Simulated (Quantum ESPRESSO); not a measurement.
# Density of states of MgAl₂S₄ monolayer

MgAl₂S₄ monolayer, a = 3.641 Å in the plane. Calculated in Quantum ESPRESSO with the PBEsol functional (a plane-wave cutoff of 544 eV and 12 × 12 × 1 k-points). The curves are smoothed (Gaussian, σ = 0.13 eV). Zero is the top of the valence band. Much of the empty weight without a curve is what the projection leaves unassigned; the run counts them as Mg 3p, though other empty shells have a part in them.

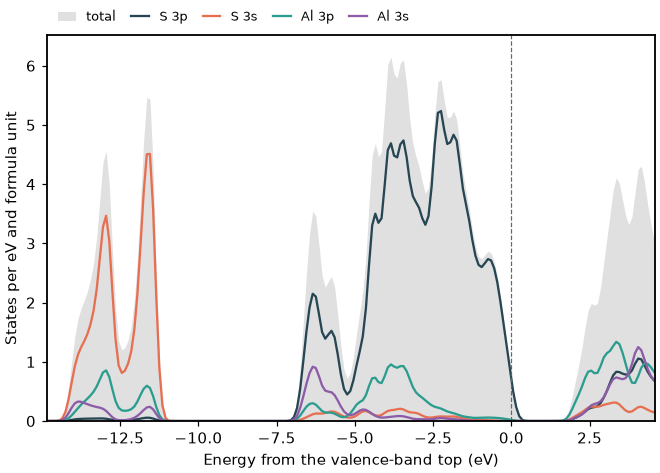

At the top of the valence band, within 1 eV of its edge, the states are nearly all S 3p (96 %). The gap is 2.0 eV wide. The highest peak of filled states in the plot, at about −3.8 eV, is mostly S 3p (76 %) with Al 3p (15 %). The filled states in the plot form two groups, 4.4 eV from each other: 24 electrons per formula unit between −6.8 and 0.0 eV (S 3p leads) and 8 electrons per formula unit between −14.2 and −11.2 eV (S 3s leads).

PBEsol as a rule gives too small a gap.

Wall times in the study that this comes from, which may hold more runs than are used here (PBEsol, MgAl2S4, 7 atoms, k-mesh 12×12×1, cutoff 544.2 eV), all on 8 MPI ranks of Arm Neoverse N1, shared host:

| program | run | wall time |
| --- | --- | --- |
| Quantum ESPRESSO's pw.x | SCF | 70 s |
| Quantum ESPRESSO's projwfc.x | projections | 1.6 s |

Each time is that of one step. Some steps read the files of earlier runs, which need not all be listed here.

[This study's Quantum ESPRESSO runs used version 7.5.]
